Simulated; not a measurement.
# Phonon branches of TaC

TaC, cubic, space group Fm3̄m (No. 225), with a = 4.440 Å. The plot shows phonons computed with PBEsol by density-functional perturbation theory on 4 × 4 × 4 wavevectors, at the computed lattice constants. Acoustic and optical branches have colours of their own. The density of states is smoothed a little.

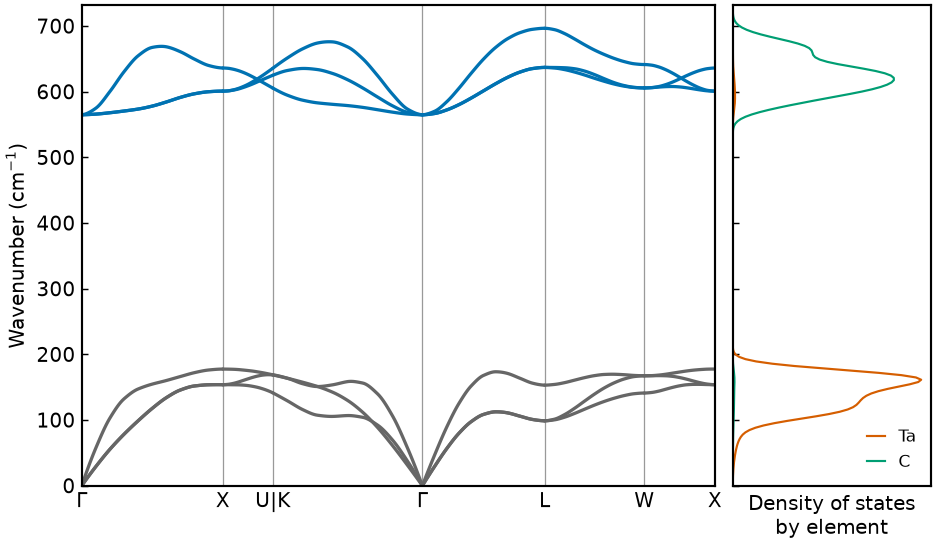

Six branches are drawn, three for each of the two atoms of the primitive cell. A gap from 178 to 565 cm⁻¹ parts the acoustic from the optical branches. Under the gap Ta carries nearly 100 % of the kinetic energy, over it C carries nearly 100 %. Along Γ–X, for example, the two lowest branches coincide: they are the transverse acoustic pair, which reaches 154 cm⁻¹ at X. At 300 K the thermal energy kT corresponds to 209 cm⁻¹; the harmonic heat capacity then reaches 73 % of the classical 3R per mole of atoms. The zero-point energy comes to 71 meV per atom.

```
point             frequencies (cm⁻¹)
    Γ             0.0 (3×), 565 (3×)
    X   154 (2×), 178, 601 (2×), 636
 U, K   142, 169 (2×), 606, 625, 636
    L  98.8 (2×), 153, 637 (2×), 697
    W   141, 167 (2×), 606 (2×), 641
```

The run (DFPT phonons, PBEsol, TaC, 2 atoms, k-mesh 16×16×16, cutoff 420 eV, q-mesh 4×4×4) took 4.1 min on 4 threads of Intel Xeon Platinum 8375C at 2.90GHz (Ice Lake), shared host.
